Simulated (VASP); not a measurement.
# Where the states of SiC lie

Moissanite 3C (SiC), cubic, space group F4̄3m (No. 216), with a = 4.379 Å. A PBE calculation by VASP (13 × 13 × 13 k-points). The cell was relaxed with PBE. Zero is the top of the valence band.

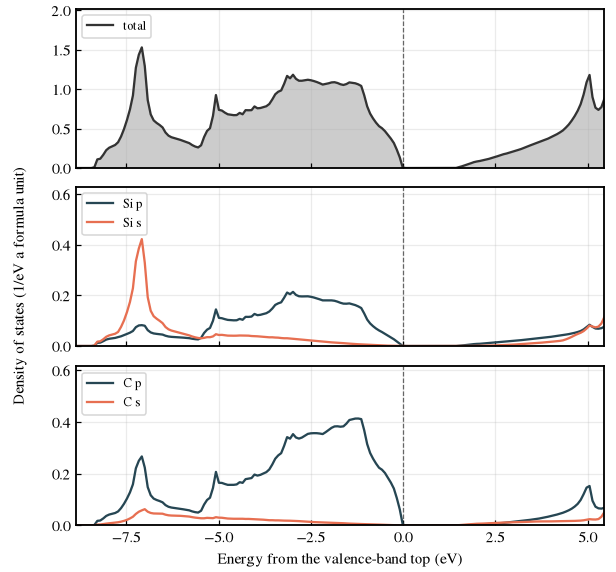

A gap of 1.44 eV parts the filled from the empty states on this mesh. A run along a band path gives 1.37 eV. From about −8.4 eV up to zero the filled states follow one another without a break and hold 6 electrons a formula unit. The run's other 2 electrons a formula unit lie deeper. PBE as a rule gives too small a gap, so the measured one is probably larger. What lies between the atoms' spheres is in the total alone.

Cost of the run (VASP, SCF and DOS, PBE, SiC, 2 atoms, k-mesh 13×13×13, cutoff 520 eV): 16 s of wall time on 2 MPI ranks of AMD EPYC 7R43 (Zen 3), shared host.
